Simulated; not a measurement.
Run report: Si3F, single-point calculation (part 1 of 2)

The run: single-point calculation of Si3F (slab, 8 atoms in the cell). Method and program: DFT, PBEsol, plane waves, PAW, no spin polarisation.

The structure derives from a Materials Project entry. Some settings of this run were made unusual or wrong on purpose. Figures and captions count atoms from 1; the log counts them from 0 in places.

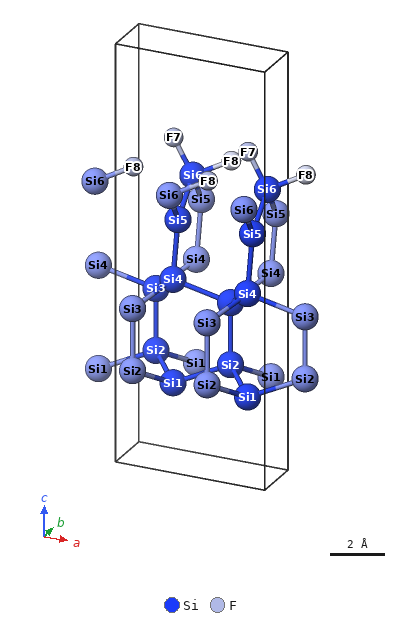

The input geometry (ball-and-stick view of the 2 × 1 repeat of the cell, with the vacuum cut short, seen slightly off an axis; neighbours outside the cell are drawn fainter; atoms are numbered from 1 in the order of the input). An atom can appear more than once, as a periodic image. Near neighbours in the periodic cell (some may lie outside the picture): Si has 3 Si at 2.30 to 2.35 Å; Si has 4 Si at 2.30 to 2.37 Å; Si has 2 F at 1.59 to 1.61 Å and 2 Si at 2.32 Å; F has 1 Si at 1.59 to 1.61 Å.

Input file:
```yaml
crystal:
  lattice:
    - [3.8248883485, 0.0, 0.0]
    - [-1.9124441742, 3.3124504764, 0.0]
    - [0.0, 0.0, 26.871131736]
  atoms:
    - { symbol: Si, position: [0.6666666667, 0.3333333333, 0.3163246001] }
    - { symbol: Si, position: [0.3333333333, 0.6666666667, 0.3459783882] }
    - { symbol: Si, position: [0.3333333333, 0.6666666667, 0.43400295] }
    - { symbol: Si, position: [0.6659710269, 0.333018788, 0.4631149653] }
    - { symbol: Si, position: [0.7244494995, 0.3624015487, 0.5484515586] }
    - { symbol: Si, position: [0.7609623058, 0.8807141877, 0.5974000747] }
    - { symbol: F, position: [0.5380613261, 0.7691173685, 0.6497805427] }
    - { symbol: F, position: [0.2079714461, 1.1040741905, 0.620738212] }
basis:
  ecutwfc: 420
kpoints:
  mp_grid: { grid: [9, 9, 1] }
hamiltonian:
  xc: pbesol
scf:
  occupations: { method: gaussian, width: 0.05 }
  mixing: { algorithm: anderson, beta: 0.001, ndim: 1 }
  max_iter: 50
output:
  forces: true
  eigenvalues: true
efield:
  axis: 3
  dipole_correction: true
  ramp_width: 0.04
```

Launched with:
```bash
dft run input.yaml --threads 2 --pin off --max-ram 5120MiB --backend cpu --events-out ev --progress --plain --runs-dir out
```

What the program printed:
```
Engine: dft, x86_64-unknown-linux-gnu
Pseudopotentials: kind: paw
Pseudopotential: Si, paw, valence charge 4, recommended cutoff 420 eV (normal), Si.paw
Pseudopotential: F, paw, valence charge 7, recommended cutoff 420 eV (normal), F.paw
Functional definition: PBEsol
  exchange = pbesol_x
  correlation = pbesol_c
Crystal: 8 atoms, lattice volume = 340.451 Å³
Basis set: ecut = 420 eV, 6677 PW (Γ), exchange–correlation on 54×54×360 points (8 copies of the dense FFT grid, shifted against one another)
Bands: 27, of which v1, the nominal top of the filled ones, is band 19 counted from 1 (18 counted from 0)
Symmetry: 1 space group operations
Space group: P1 (ITA 1), of the structure as read, at distance tolerance 7.0e-5 Å
k-points: 41 of 81 (time reversal used)
Non-local potential: Si, projectors of the file, l = 0: 2, l = 1: 2, l = 2: 2
Non-local potential: F, projectors of the file, l = 0: 2, l = 1: 2, l = 2: 1
PAW form: soft (Blöchl's): semilocal exchange-correlation on the pseudo side does not see the compensation charge
PAW frozen core: Si, regenerated for the run's functional, and the local potential with it (the file was generated under x = pbe(κ = 0.804, μ = 0.2195149727645171), c = pbe(β = 0.06672455060314922))
PAW frozen core: F, regenerated for the run's functional, and the local potential with it (the file was generated under x = pbe(κ = 0.804, μ = 0.2195149727645171), c = pbe(β = 0.06672455060314922))
PAW one-centre angular grid: Si, 110 points (default); XC on 64 Gauss nodes
PAW one-centre angular grid: F, 110 points (default); XC on 64 Gauss nodes
Initial density: superposition of atomic densities (neutral atoms: chi_scale 0, normalization atom), corrected by the library's trained network
Initial wavefunctions: pseudopotential atomic-orbital guess
Functional: x = pbesol(κ = 0.804, μ = 0.12345679012345678), c = pbesol(β = 0.046)
```

Time and hardware: the run behind this (8 atoms in its input) took 3.3 min on 2 threads of Intel Xeon at 2.5 GHz (Skylake/Cascade Lake), with a peak memory of 1 GiB. The host was shared, and the program was a development build.
